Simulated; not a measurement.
# Li5TaBr: one candidate of a structure search, part 2 of 3

The task: take a trial cell of Li5TaBr to zero force and stress.

DFT PBE, scalar-relativistic, plane waves, PAW. Earlier steps stand in the parts before.

## (4) Rough relaxation on the coarse mesh

input.yaml

```yaml
crystal:
  lattice:
    - [3.95436232, 0.0, 0.0]
    - [0.0, 3.95436232, 0.0]
    - [0.0, 0.0, 6.32951957]
  atoms:
    - { symbol: Li, position: [0.0, 0.5, 0.30543381] }
    - { symbol: Li, position: [0.0, 0.5, 0.69456619] }
    - { symbol: Li, position: [0.5, 0.0, 0.30543381] }
    - { symbol: Li, position: [0.5, 0.0, 0.69456619] }
    - { symbol: Li, position: [0.5, 0.5, 0.0] }
    - { symbol: Ta, position: [0.0, 0.0, 0.0], spin: 1.0 }
    - { symbol: Br, position: [0.0, 0.0, 0.5] }
basis:
  ecutwfc: 420
kpoints:
  mp_grid: { grid: [4, 4, 4] }
hamiltonian:
  xc: pbe
scf:
  occupations: { method: gaussian, width: 0.1 }
  lower_state_search: "off"
output:
  forces: true
  stress: true
  eigenvalues: true
  populations: true
magnetization:
  spin_polarized: true
relax:
  adjacent_minimum: "off"
  f_tol: 0.04
  max_steps: 70
  cell: { stress_tol: 0.4 }
```

Launch:

```console
> dft run input.yaml --threads 1 --pin off --max-ram 2048MiB --backend cpu --events-out ev --progress --plain --runs-dir out
```

What it wrote:

```text
Warning: RAYON_NUM_THREADS=1 ignored (pool sized by the plan → 1); use --threads N
Engine: dft, aarch64-unknown-linux-gnu
Pseudopotentials: kind: paw
Pseudopotential: Li, paw, valence charge 3, recommended cutoff 420 eV (normal), Li.paw
Pseudopotential: Ta, paw, valence charge 13, recommended cutoff 420 eV (normal), Ta.paw
Pseudopotential: Br, paw, valence charge 7, recommended cutoff 420 eV (normal), Br.paw
Functional definition: PBE
  parameter kappa = 0.804
  parameter beta = 0.06672455060314922
  exchange = pbe_x(kappa = kappa, mu = beta*pi^2/3)
  correlation = pbe_c(beta = beta)
Crystal: 7 atoms, lattice volume = 98.975 Å³
Basis set: ecut = 420 eV, 1941 PW (Γ), exchange–correlation on 54×54×90 points (8 copies of the dense FFT grid, shifted against one another)
Bands: 25, of which v1, the nominal top of the filled ones, is band 18 counted from 1 (17 counted from 0)
Symmetry: 16 space group operations
Space group: P4/mmm (ITA 123), of the structure as read, at distance tolerance 4.6e-5 Å
Magnetic group: BNS 123.339 (UNI 999), of the structure as read, at distance tolerance 4.6e-5 Å
k-points: 18 of 64
Non-local potential: Li, projectors of the file, l = 0: 3, l = 1: 2, l = 2: 1
Non-local potential: Ta, projectors of the file, l = 0: 3, l = 1: 2, l = 2: 2, l = 3: 1
Non-local potential: Br, projectors of the file, l = 0: 2, l = 1: 2, l = 2: 2
PAW form: soft (Blöchl's): semilocal exchange-correlation on the pseudo side does not see the compensation charge
PAW one-centre angular grid: Li, 110 points (default); XC on 64 Gauss nodes
PAW one-centre angular grid: Ta, 590 points (default); XC on 64 Gauss nodes
PAW one-centre angular grid: Br, 110 points (default); XC on 64 Gauss nodes
Initial density: superposition of atomic densities (chi_scale 0.1, normalization cell, long waves kept (reshape's long-wave potential 0.34 eV rms))
Starting moments: Σ|m| = 1 μB on 1 of 7 sites
Initial wavefunctions: pseudopotential atomic-orbital guess
Functional: x = pbe(κ = 0.804, μ = 0.2195149727645171), c = pbe(β = 0.06672455060314922)
SCF iter   1: F=—  HF=-13745.579318 eV  |F-HF|=—  |Δ(HF+E_count)|=         —  Δρ=5.34e-2 (↑4.05e-2 ↓5.34e-2)  dr2=4.27e1  dr2_m=1.85e-1  M=0.439 μB ∫|m|=0.537 μB  β_m=0.30  ethr=3.10e-3  ⟨swp⟩=6.6  Hψ=4401  notcnv=0  defer=3
preconditioner: auto → Kerker (q_TF=auto, 2.294 Å⁻¹)  [metal: Δε(μ)=0.017 eV  Ē_g=6.870 eV  σ=0.100 eV  W_gap=0.10  n_scr=20 (ndim 8)  ℏωp=15.4 eV  f_vac=0.000  D(μ)=3.04/eV (n_scr^D=20)]
spin=Collinear: Kerker preconditioning applied to the charge; magnetization (m = ρ↑ − ρ↓) channel mixes plain (no charge-response kernel on spin).
SCF iter   2: F=—  HF=-13741.528348 eV  |F-HF|=—  |Δ(HF+E_count)|=    4.05e0  Δρ=3.32e-2 (↑2.74e-2 ↓3.32e-2)  dr2=2.18e1  dr2_m=8.78e-2  M=0.518 μB ∫|m|=0.578 μB  β_m=0.30  ethr=3.10e-3  ⟨swp⟩=2.9  Hψ=1785  notcnv=0  defer=64
SCF iter   3: F=—  HF=-13737.427362 eV  |F-HF|=—  |Δ(HF+E_count)|=    4.10e0  Δρ=1.91e-2 (↑1.91e-2 ↓1.55e-2)  dr2=5.01e0  dr2_m=6.32e-2  M=0.391 μB ∫|m|=0.472 μB  β_m=0.30  ethr=3.10e-3  ⟨swp⟩=3.0  Hψ=1868  notcnv=0  defer=59
SCF iter   4: F=—  HF=-13736.243814 eV  |F-HF|=—  |Δ(HF+E_count)|=    1.18e0  Δρ=1.78e-2 (↑1.78e-2 ↓1.39e-2)  dr2=1.34e0  dr2_m=2.38e-2  M=0.695 μB ∫|m|=0.718 μB  β_m=0.30  ethr=3.10e-3  ⟨swp⟩=3.1  Hψ=1841  notcnv=0  defer=57
SCF iter   5: F=—  HF=-13736.082771 eV  |F-HF|=—  |Δ(HF+E_count)|=   1.61e-1  Δρ=7.41e-3 (↑5.64e-3 ↓7.41e-3)  dr2=8.51e-1  dr2_m=1.03e-2  M=0.680 μB ∫|m|=0.726 μB  β_m=1.00  ethr=3.10e-3  ⟨swp⟩=2.7  Hψ=1683  notcnv=0  defer=57
SCF iter   6: F=—  HF=-13735.974467 eV  |F-HF|=—  |Δ(HF+E_count)|=   1.08e-1  Δρ=4.92e-3 (↑4.92e-3 ↓3.85e-3)  dr2=1.48e-1  dr2_m=4.48e-3  M=0.945 μB ∫|m|=0.982 μB  β_m=1.00  ethr=2.43e-3  ⟨swp⟩=1.6  Hψ=1196  notcnv=0  defer=55
SCF iter   7: F=—  HF=-13735.974659 eV  |F-HF|=—  |Δ(HF+E_count)|=   1.92e-4  Δρ=2.49e-3 (↑2.35e-3 ↓2.49e-3)  dr2=4.61e-2  dr2_m=9.40e-4  M=1.029 μB ∫|m|=1.093 μB  β_m=1.00  ethr=4.23e-4  ⟨swp⟩=2.4  Hψ=1412  notcnv=0  defer=56
SCF iter   8: F=—  HF=-13735.970017 eV  |F-HF|=—  |Δ(HF+E_count)|=   4.64e-3  Δρ=2.35e-3 (↑2.10e-3 ↓2.35e-3)  dr2=1.24e-2  dr2_m=2.85e-3  M=1.208 μB ∫|m|=1.295 μB  β_m=1.00  ethr=1.32e-4  ⟨swp⟩=2.1  Hψ=1110  notcnv=0  defer=56
SCF iter   9: F=—  HF=-13735.976865 eV  |F-HF|=—  |Δ(HF+E_count)|=   6.85e-3  Δρ=2.26e-3 (↑2.26e-3 ↓1.88e-3)  dr2=2.75e-3  dr2_m=3.68e-3  M=1.381 μB ∫|m|=1.483 μB  β_m=1.00  ethr=3.54e-5  ⟨swp⟩=2.1  Hψ=1499  notcnv=0  defer=50
SCF iter  10: F=—  HF=-13735.987309 eV  |F-HF|=—  |Δ(HF+E_count)|=   1.04e-2  Δρ=2.83e-3 (↑2.83e-3 ↓2.45e-3)  dr2=1.41e-3  dr2_m=6.03e-3  M=1.595 μB ∫|m|=1.715 μB  β_m=1.00  ethr=7.85e-6  ⟨swp⟩=2.0  Hψ=1281  notcnv=0  defer=50
SCF iter  11: F=—  HF=-13736.004094 eV  |F-HF|=—  |Δ(HF+E_count)|=   1.68e-2  Δρ=3.25e-3 (↑3.25e-3 ↓2.56e-3)  dr2=2.44e-3  dr2_m=7.08e-3  M=1.817 μB ∫|m|=1.955 μB  β_m=1.00  ethr=4.03e-6  ⟨swp⟩=2.1  Hψ=1401  notcnv=0  defer=50
SCF iter  12: F=—  HF=-13736.020503 eV  |F-HF|=—  |Δ(HF+E_count)|=   1.64e-2  Δρ=2.60e-3 (↑2.60e-3 ↓2.08e-3)  dr2=2.59e-3  dr2_m=4.12e-3  M=1.977 μB ∫|m|=2.133 μB  β_m=1.00  ethr=4.03e-6  ⟨swp⟩=2.2  Hψ=1505  notcnv=0  defer=50
SCF iter  13: F=—  HF=-13736.030429 eV  |F-HF|=—  |Δ(HF+E_count)|=   9.93e-3  Δρ=1.89e-3 (↑1.89e-3 ↓1.81e-3)  dr2=4.38e-3  dr2_m=2.10e-3  M=2.094 μB ∫|m|=2.263 μB  β_m=1.00  ethr=4.03e-6  ⟨swp⟩=2.0  Hψ=1376  notcnv=0  defer=50
SCF iter  14: F=—  HF=-13736.036094 eV  |F-HF|=—  |Δ(HF+E_count)|=   5.66e-3  Δρ=2.29e-3 (↑2.29e-3 ↓1.61e-3)  dr2=1.03e-2  dr2_m=1.34e-3  M=2.178 μB ∫|m|=2.360 μB  β_m=1.00  ethr=4.03e-6  ⟨swp⟩=2.0  Hψ=1400  notcnv=0  defer=50
SCF iter  15: F=—  HF=-13736.039036 eV  |F-HF|=—  |Δ(HF+E_count)|=   2.94e-3  Δρ=2.17e-3 (↑2.17e-3 ↓1.53e-3)  dr2=1.16e-2  dr2_m=7.99e-4  M=2.241 μB ∫|m|=2.433 μB  β_m=0.30  ethr=4.03e-6  ⟨swp⟩=2.0  Hψ=1237  notcnv=0  defer=50
Mixer restart at iter 15: flushing history
spin-set hold released at iteration 15 (site moments contracting): the magnetisation degrees of freedom join the quasi-Newton model from the next iteration; the mixer history was flushed
SCF iter  16: F=—  HF=-13736.039035 eV  |F-HF|=—  |Δ(HF+E_count)|=   7.99e-7  Δρ=1.54e-3 (↑1.54e-3 ↓1.28e-3)  dr2=5.83e-3  dr2_m=5.07e-4  M=2.250 μB ∫|m|=2.445 μB  β_m=0.65  ethr=4.03e-6  ⟨swp⟩=2.0  Hψ=1042  notcnv=0  defer=50
SCF iter  17: F=—  HF=-13736.039771 eV  |F-HF|=—  |Δ(HF+E_count)|=   7.37e-4  Δρ=5.75e-4 (↑5.75e-4 ↓5.25e-4)  dr2=8.58e-4  dr2_m=1.59e-4  M=2.285 μB ∫|m|=2.491 μB  β_m=0.82  ethr=4.03e-6  ⟨swp⟩=2.0  Hψ=1290  notcnv=0  defer=50
SCF iter  18: F=—  HF=-13736.040046 eV  |F-HF|=—  |Δ(HF+E_count)|=   2.75e-4  Δρ=1.94e-4 (↑1.94e-4 ↓1.88e-4)  dr2=7.24e-5  dr2_m=2.41e-5  M=2.310 μB ∫|m|=2.527 μB  β_m=0.91  ethr=2.45e-6  ⟨swp⟩=2.0  Hψ=1239  notcnv=0  defer=50
SCF iter  19: F=—  HF=-13736.040164 eV  |F-HF|=—  |Δ(HF+E_count)|=   1.17e-4  Δρ=5.96e-5 (↑5.96e-5 ↓3.94e-5)  dr2=3.26e-6  dr2_m=1.77e-6  M=2.322 μB ∫|m|=2.548 μB  β_m=0.96  ethr=2.07e-7  ⟨swp⟩=2.0  Hψ=1326  notcnv=0  defer=51
SCF iter  20: F=—  HF=-13736.040171 eV  |F-HF|=—  |Δ(HF+E_count)|=   7.57e-6  Δρ=2.41e-5 (↑2.41e-5 ↓1.10e-5)  dr2=6.81e-7  dr2_m=2.38e-7  M=2.325 μB ∫|m|=2.553 μB  β_m=0.98  ethr=9.32e-9  ⟨swp⟩=2.2  Hψ=1500  notcnv=0  defer=51
SCF iter  21: F=—  HF=-13736.040172 eV  |F-HF|=—  |Δ(HF+E_count)|=   1.01e-6  Δρ=1.01e-5 (↑1.01e-5 ↓3.66e-6)  dr2=1.29e-7  dr2_m=3.83e-8  M=2.326 μB ∫|m|=2.555 μB  β_m=0.99  ethr=1.95e-9  ⟨swp⟩=2.0  Hψ=1246  notcnv=0  defer=51
iter 22 did not close the SCF: its close was put off for a magnetic moment that had not settled (scf_convergence_deferred on its scf_iter line)
SCF iter  22: F=-13736.040172 eV  HF=-13736.040172 eV  |F-HF|=5.24e-9  |Δ(HF+E_count)|=   1.86e-7  Δρ=2.65e-6 (↑2.65e-6 ↓1.03e-6)  dr2=1.65e-8  dr2_m=2.36e-9  M=2.326 μB ∫|m|=2.556 μB  β_m=0.99  ethr=2.86e-10  ⟨swp⟩=11.8  Hψ=4720  notcnv=0
iter 23 did not close the SCF: its close was put off until two iterations running show no level that it waits for move by more than its bar (scf_convergence_deferred on its scf_iter line)
SCF iter  23: F=-13736.040172 eV  HF=-13736.040172 eV  |F-HF|=3.80e-10  |Δ(HF+E_count)|=   1.20e-8  Δρ=4.58e-7 (↑4.58e-7 ↓2.92e-7)  dr2=1.11e-9  dr2_m=3.52e-11  M=2.326 μB ∫|m|=2.556 μB  β_m=1.00  ethr=4.71e-11  ⟨swp⟩=2.0  Hψ=2718  notcnv=0
SCF iter  24: F=-13736.040172 eV  HF=-13736.040172 eV  |F-HF|=5.46e-12  |Δ(HF+E_count)|=  2.40e-10  Δρ=9.61e-8 (↑9.61e-8 ↓7.88e-8)  dr2=3.24e-11  dr2_m=3.02e-12  M=2.327 μB ∫|m|=2.556 μB  ethr=3.17e-12  ⟨swp⟩=1.0  Hψ=2135  notcnv=0
SCF 1 converged in 24 iterations: F = -13736.040172 eV  dr2 = 3.24e-11
relax step   1: F+E_penalty+E_count = -13736.04017245 eV  Δ(F+E_penalty+E_count) = +0.000e0 eV  max|allowed force component| = 7.960e-1 eV/Å  Δτ_max = 0.0000 Å  P = +12.721 GPa  Ω = 98.975 Å³  (24 SCF iters, dr2 threshold 1.00e-7 eV, accepted)
[... from here on, the SCF cycles and remarks between the steps are left out ...]
relax step   2: F+E_penalty+E_count = -13736.79249153 eV  Δ(F+E_penalty+E_count) = -7.523e-1 eV  max|allowed force component| = 6.632e-1 eV/Å  Δτ_max = 0.0335 Å  P = +7.360 GPa  Ω = 108.428 Å³  energy of the carried Pulay correction = -8.687e-4 eV  (9 SCF iters, dr2 threshold 7.00e-7 eV, accepted)
relax step   3: F+E_penalty+E_count = -13737.38037634 eV  Δ(F+E_penalty+E_count) = -5.879e-1 eV  max|allowed force component| = 2.784e-1 eV/Å  Δτ_max = 0.1012 Å  P = +4.060 GPa  Ω = 117.502 Å³  energy of the carried Pulay correction = -1.632e-3 eV  (8 SCF iters, dr2 threshold 7.00e-7 eV, accepted)
relax step   4: F+E_penalty+E_count = -13737.64255263 eV  Δ(F+E_penalty+E_count) = -2.622e-1 eV  max|allowed force component| = 1.334e-1 eV/Å  Δτ_max = 0.0500 Å  P = +1.953 GPa  Ω = 124.987 Å³  energy of the carried Pulay correction = -2.215e-3 eV  (10 SCF iters, dr2 threshold 7.00e-7 eV, accepted)
relax step   5: F+E_penalty+E_count = -13737.79688192 eV  Δ(F+E_penalty+E_count) = -1.543e-1 eV  max|allowed force component| = 4.058e-2 eV/Å  Δτ_max = 0.0342 Å  P = +0.880 GPa  Ω = 129.342 Å³  energy of the carried Pulay correction = -2.537e-3 eV  (8 SCF iters, dr2 threshold 7.00e-7 eV, accepted)
relax step   6: F+E_penalty+E_count = -13737.89498785 eV  Δ(F+E_penalty+E_count) = -9.811e-2 eV  max|allowed force component| = 8.130e-2 eV/Å  Δτ_max = 0.0005 Å  P = +0.595 GPa  Ω = 128.830 Å³  energy of the carried Pulay correction = -2.500e-3 eV  (7 SCF iters, dr2 threshold 7.00e-7 eV, accepted)
relax step   7: F+E_penalty+E_count = -13737.92352529 eV  Δ(F+E_penalty+E_count) = -2.854e-2 eV  max|allowed force component| = 3.668e-2 eV/Å  Δτ_max = 0.0373 Å  P = +0.241 GPa  Ω = 129.616 Å³  energy of the carried Pulay correction = -2.557e-3 eV  (11 SCF iters, dr2 threshold 7.00e-7 eV, accepted)
relax step   8: F+E_penalty+E_count = -13737.92601367 eV  Δ(F+E_penalty+E_count) = -2.488e-3 eV  max|allowed force component| = 2.324e-2 eV/Å  Δτ_max = 0.0145 Å  P = -0.496 GPa  Ω = 131.029 Å³  energy of the carried Pulay correction = -2.659e-3 eV  (17 SCF iters, dr2 threshold 5.65e-7 eV, accepted)
relax step   9: F+E_penalty+E_count = -13737.92924748 eV  Δ(F+E_penalty+E_count) = -3.234e-3 eV  max|allowed force component| = 4.628e-2 eV/Å  Δτ_max = 0.0035 Å  P = -0.573 GPa  Ω = 130.284 Å³  energy of the carried Pulay correction = -2.605e-3 eV  (7 SCF iters, dr2 threshold 7.00e-7 eV, accepted)
relax step  10: F+E_penalty+E_count = -13737.93404226 eV  Δ(F+E_penalty+E_count) = -4.795e-3 eV  max|allowed force component| = 6.895e-4 eV/Å  Δτ_max = 0.0076 Å  P = +0.002 GPa  Ω = 128.265 Å³  energy of the carried Pulay correction = -2.458e-3 eV  (9 SCF iters, dr2 threshold 7.00e-7 eV, accepted)
relax step  11: F+E_penalty+E_count = -13737.98641193 eV  Δ(F+E_penalty+E_count) = -5.237e-2 eV  max|allowed force component| = 7.832e-5 eV/Å  Δτ_max = 0.0000 Å  P = +0.503 GPa  Ω = 128.265 Å³  stress off target by 1.35e0 GPa  SCF on the basis re-selected at this cell (its energy is not comparable with the rows above)  (7 SCF iters)
relax step  12: F+E_penalty+E_count = -13737.99748117 eV  Δ(F+E_penalty+E_count) = -1.107e-2 eV  max|allowed force component| = 8.074e-3 eV/Å  Δτ_max = 0.0059 Å  P = +0.239 GPa  Ω = 129.047 Å³  energy of the carried Pulay correction = -5.443e-5 eV  (9 SCF iters, dr2 threshold 7.00e-7 eV, accepted)
relax step  13: F+E_penalty+E_count = -13737.99754209 eV  Δ(F+E_penalty+E_count) = -6.092e-5 eV  max|allowed force component| = 8.091e-3 eV/Å  Δτ_max = 0.0000 Å  P = +0.238 GPa  Ω = 129.047 Å³  stress off target by 2.41e-1 GPa  SCF on the basis re-selected at this cell (its energy is not comparable with the rows above)  (3 SCF iters)
basis re-selected at this cell: Δ(F+E_penalty+E_count) = -6.092e-5 eV, ΔP = -0.000 GPa vs the last step (what re-selecting the basis moved, of the pressure what is left beyond the Pulay correction that the steps carried, after the strain that the cell walked since its last selection, with what the two solves' SCF thresholds leave and, on support functions, any second-order correction that the steps lacked; it is no measure of the basis error at this ecutwfc). This SCF's stress stands 2.41e-1 GPa from its target on what of the cell is left free (relax.cell.stress_tol is 4.00e-1 GPa) and its largest allowed force component is 8.09e-3 eV/Å (relax.f_tol is 4.00e-2 eV/Å): within both
SCF converged after 3 iterations
Magnetization: 1.7737 μB (18.3869 up, 16.6131 down)
Absolute magnetization: 2.0387 μB (∫|ρ↑−ρ↓|, with the PAW one-centre terms)
Spin contamination: 0.0548 ħ² per cell (⟨S²⟩ above its minimum at these occupations)
Per-site moments (μB) at R_I (Å): [(0.025149087262337794, 1.1415847146005855), (0.02514908726233786, 1.1415847146005855), (0.025149087262337777, 1.1415847146005855), (0.025149087262337798, 1.1415847146005855), (0.1233452563058028, 1.1415847146005855), (0.8733329106183939, 1.1415847146005855), (0.009109639384561379, 1.1464417082531217)]
Free energy (F): -13737.997542 eV
Harris-Foulkes:  -13737.997542 eV  (|F-HF|=3.88e-7)
Internal energy: -13737.983411 eV  (E = F + TS)
E sigma→0 (E₀):  -13737.990477 eV
Entropy (-TS):   -0.014131 eV (-2.019 meV/atom)
Fermi energy:    5.422377 eV
--- Per-component energies (eV) ---
  E_band       = -697.799536
  E_kinetic    = 605.766357
  E_local      = -2065.955266  (includes V_loc(G=0)·N_el)
  E_nonlocal   = -81.208885
  E_hartree    = 701.107842
  E_xc         = -533.204922
  E_vxc        = -372.292998  (∫ρ·V_xc dr)
  E_paw        = -10747.554018  (= ΣΔE_a)
  E_vpaw       = -186.323553  (= ΣTr[D̂ρ^β])
  E_aug_tail   = 0.000222  (compensation charges beyond the density's cutoff)
  E_ewald      = -1616.934741
  E_smearing   = -0.014131  (= −TS)
  E_closure    = -0.000000  (closes the sum)
  Σ components = -13737.997542   (vs F -13737.997542, Δ=0.00e0)
--- Forces (eV/Å), atoms counted from 1 ---
  atom   1  Li     0.00000000     0.00000000    -0.00809149
  atom   2  Li     0.00000000     0.00000000     0.00809149
  atom   3  Li     0.00000000     0.00000000    -0.00809149
  atom   4  Li     0.00000000     0.00000000     0.00809149
  atom   5  Li     0.00000000     0.00000000     0.00000000
  atom   6  Ta     0.00000000     0.00000000     0.00000000
  atom   7  Br     0.00000000     0.00000000     0.00000000
  max |Σ_I F_I| component: 1.39e-17 eV/Å
--- Stress (GPa, compression-positive) ---
        0.241358       0.000000       0.000000
        0.000000       0.241358       0.000000
        0.000000       0.000000       0.232758
  P = ⅓ Tr σ = 0.2385 GPa (2.385 kbar)
--- Band table (eV; the first three rows and the last of 36) ---
  k-point 0 ↑: bands = ["-62.9302", "-41.3015", "-41.3014", "-41.2648", "-41.2647", "-39.3637", "-29.5341", "-29.4104", "-29.4104", "-11.8938", "-0.7645", "0.4526", "0.7394", "0.7394", "4.1908", "4.3810", "4.4207", "5.5788", "5.5788", "5.9064", "6.4868", "8.5430", "8.5430", "9.3769", "9.9504"]
  k-point 1 ↑: bands = ["-62.9302", "-41.3016", "-41.3014", "-41.2648", "-41.2647", "-39.3637", "-29.5341", "-29.4104", "-29.4104", "-11.8937", "-0.8444", "0.6236", "0.7378", "0.7378", "3.6734", "4.4212", "4.7775", "5.6305", "5.6305", "6.0923", "6.4868", "8.2311", "8.2311", "9.2412", "9.3684"]
  k-point 2 ↑: bands = ["-62.9302", "-41.3016", "-41.3013", "-41.2648", "-41.2647", "-39.3637", "-29.5341", "-29.4104", "-29.4104", "-11.8936", "-0.9115", "0.7363", "0.7363", "0.7945", "3.3786", "4.4217", "4.9338", "5.6870", "5.6870", "6.3072", "6.4869", "7.9937", "7.9937", "8.8339", "9.3599"]
  k-point 17 ↓: bands = ["-62.5013", "-41.2736", "-41.2736", "-41.2734", "-41.2734", "-39.3182", "-28.8894", "-28.8894", "-28.8392", "-11.5761", "-0.5782", "-0.5782", "-0.3690", "4.2593", "4.7260", "5.0539", "5.3254", "5.3254", "5.8257", "5.8257", "6.0877", "7.3314", "8.1305", "8.2479", "9.0861"]
--- Relaxed structure (11 steps of the walk, 11 accepted, 2 SCFs on fresh bases) ---
  F+E_penalty+E_count = -13737.99754209 eV   max|allowed force component| = 8.091e-3 eV/Å   (the final SCF, on the basis selected at the relaxed cell)
  cell:  # Å, volume = 129.0471 Å³
    - [3.913805056935678, 1.728747992430501e-33, 0.0]
    - [1.728747992430501e-33, 3.913805056935678, 0.0]
    - [0.0, 0.0, 8.424611786171393]
  atoms:
    - { symbol: Li, position: [-1.6295569288882205e-33, 0.5, 0.2657436147774729] }
    - { symbol: Li, position: [-1.552315536370181e-33, 0.5, 0.7342563852225272] }
    - { symbol: Li, position: [0.5, -3.3660613875296017e-35, 0.2657436147774729] }
    - { symbol: Li, position: [0.5, -3.4421612816360427e-35, 0.7342563852225272] }
    - { symbol: Li, position: [0.5, 0.5, 2.9364508240069096e-19] }
    - { symbol: Ta, position: [1.668231982214458e-33, -1.0224564343872714e-34, 2.9364508240069096e-19] }
    - { symbol: Br, position: [1.2234281011623026e-33, 6.507899872781293e-35, 0.5] }
--- Löwdin populations: 7 sites ---
  site symbol       q [e]    m [muB]
     0     Li      2.6098     0.0147
     1     Li      2.6098     0.0147
     2     Li      2.6098     0.0147
     3     Li      2.6098     0.0147
     4     Li      2.7933     0.0367
     5     Ta     13.4281     1.5558
     6     Br      7.5302     0.0076
  spilling = 0.023124 (of n_electrons = 35.000000)
```

It took 1.7 min on 1 thread of Arm Neoverse V2, shared host; peak memory 0.45 GiB.

The steps of the relaxation:

| step | E - E(step 1) (eV/cell) | largest force component (eV/Å) | pressure (GPa) | volume (Å³) |
| --- | --- | --- | --- | --- |
| 1 | 0.0000 | 0.7960 | 12.72 | 98.97 |
| 2 | -0.7523 | 0.6632 | 7.36 | 108.43 |
| 3 | -1.3402 | 0.2784 | 4.06 | 117.50 |
| 4 | -1.6024 | 0.1334 | 1.95 | 124.99 |
| 5 | -1.7567 | 0.0406 | 0.88 | 129.34 |
| 6 | -1.8548 | 0.0813 | 0.59 | 128.83 |
| 7 | -1.8834 | 0.0367 | 0.24 | 129.62 |
| 8 | -1.8858 | 0.0232 | -0.50 | 131.03 |
| 9 | -1.8891 | 0.0463 | -0.57 | 130.28 |
| 10 | -1.8939 | 0.0007 | 0.00 | 128.26 |
| 11 | -1.9462 | 0.0001 | 0.50 | 128.26 |
| 12 | -1.9573 | 0.0081 | 0.24 | 129.05 |
| 13 | -1.9574 | 0.0081 | 0.24 | 129.05 |

Step 1 is the start. Steps 11, 13 each repeat the geometry before them on a plane-wave basis chosen anew, so the energy can jump there without any move.

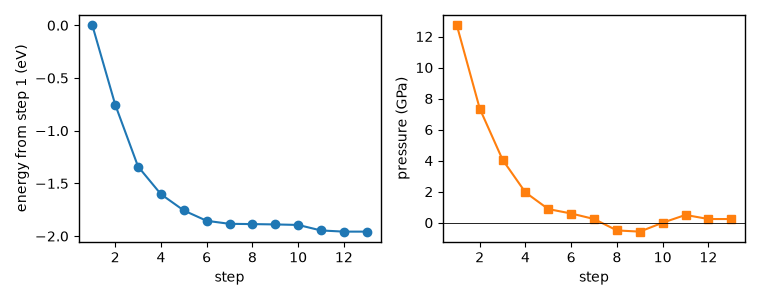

Energy and pressure along the relaxation.

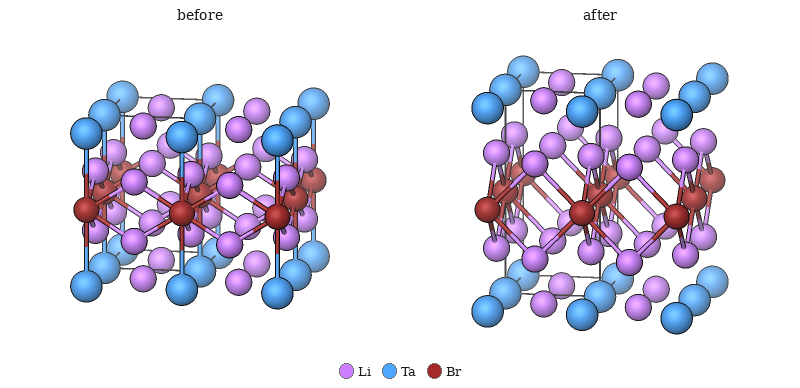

Before and after, at one scale.

|  | before | after | change |
| --- | --- | --- | --- |
| a (Å) | 3.954 | 3.914 | -1.0 % |
| b (Å) | 3.954 | 3.914 | -1.0 % |
| c (Å) | 6.330 | 8.425 | +33.1 % |
| volume (Å³/atom) | 14.14 | 18.44 | +30.4 % |
| shortest distance (Å) | 2.329 | 2.767 | +18.8 % |
| space group (0.01 Å) | P4/mmm | P4/mmm | same |

Forces and stress were held to the start's 16 operations: a distortion of lower symmetry was not tested.

By site:

```tsv
atom	moment in the atom's sphere (μB)	Löwdin electrons
Li1	0.03	2.61
Li2	0.03	2.61
Li3	0.03	2.61
Li4	0.03	2.61
Li5	0.12	2.79
Ta6	0.87	13.43
Br7	0.01	7.53
```

The Löwdin counts miss 0.81 of the 35 electrons, which the atomic orbitals do not span, so they are no charges.

(Part 2 of 3 ends here.)
